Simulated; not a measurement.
# The band structure of MoS₂, by shell

MoS₂, hexagonal, space group P6̄m2 (No. 187); a = 3.152 Å and c = 17.159 Å. Computed with LDA (a plane-wave cutoff of 420 eV and 12 × 12 × 2 k-points). The size of the dots shows how much of each state lies on each shell, as shares of the weight projected on atoms.

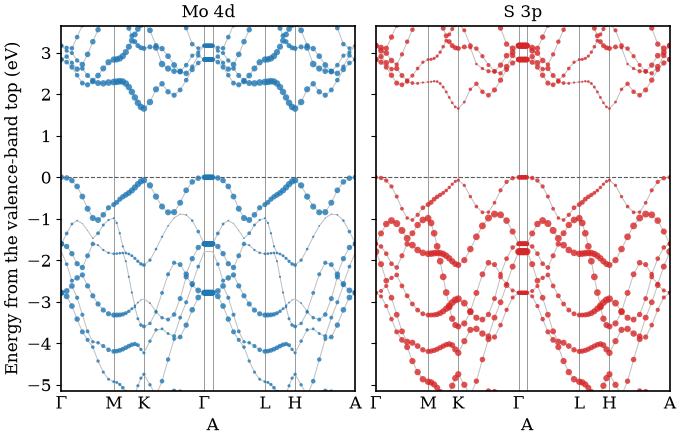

At the valence-band top, at Γ and A, 60 % of the weight lies on Mo 4d and 40 % on S 3p. At the conduction-band bottom, at K and H, 86 % of the weight lies on Mo 4d and 14 % on S 3p. On the lines shown, the highest filled state is at Γ and A, the lowest empty one at K and H. The gap between them is 1.66 eV and indirect; the smallest vertical gap is 1.73 eV, at K and H. Gaps from LDA tend to fall short of measured ones, often by a third or more. Spin–orbit coupling isn't included.

Run time: 14 s on 4 threads of Arm Neoverse V2, shared host (SCF and bands, LDA, MoS2, 3 atoms, k-mesh 12×12×2, cutoff 420 eV).
